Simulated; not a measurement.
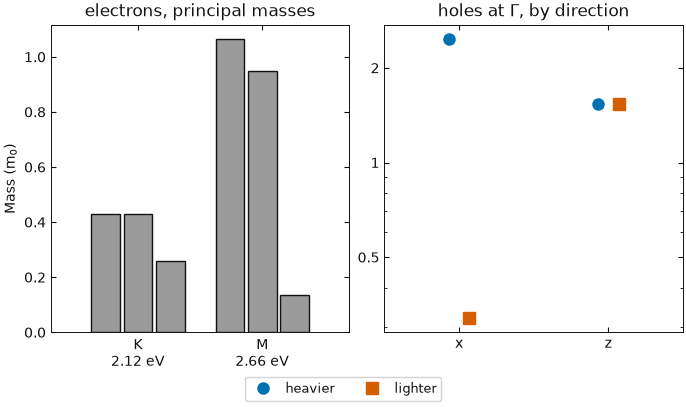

Effective masses at the band extrema of wurtzite SiC, space group P6_3mc (No. 186), 4 atoms in the cell, in a cell relaxed beforehand (a = 3.076 Å, c = 5.048 Å (hexagonal axes)), in units of the free-electron mass, from finite differences of the levels. Left, the three principal masses of each conduction valley, with its energy above the valence top; right, the masses of the bands that meet at the valence top.

PBEsol, all-electron LAPW, no spin polarisation, no spin-orbit coupling, 8×8×6 k mesh.

> What are the masses of the lowest valley?

It lies at K, 2.12 eV above the valence top, with one mass of 0.259 and two of 0.428. Its 2 equivalent valleys give a density-of-states mass N^(2/3) (m1 m2 m3)^(1/3) = 0.575.

> How do the hole masses depend on direction?

Along x (in the plane) 2.48 and 0.32; along z (along c) 1.53 and 1.53.

Not shown: a further valence band at Γ, 0.113 eV under the top.

| valley | energy (eV) | valleys | m1 | m2 | m3 |
| --- | --- | --- | --- | --- | --- |
| K | 2.12 | 2 | 0.428 | 0.428 | 0.259 |
| M | 2.66 | 3 | 1.06 | 0.947 | 0.137 |

LDA, GGA and most meta-GGA functionals understate gaps. Without spin-orbit coupling the bands that meet at the top aren't the heavy and light holes of experiment. An understated gap makes light masses too light.

Run time: the run behind this (4 atoms in its input) took 9.1 s (wall time) on one thread of AMD EPYC 9R45 (Zen 5), with a peak memory of 0.35 GiB. The command was `dft run input.yaml --threads 1 --pin off --max-ram 3072MiB --backend cpu --events-out ev --progress --plain --runs-dir out`. The host was shared, and the program was a development build.
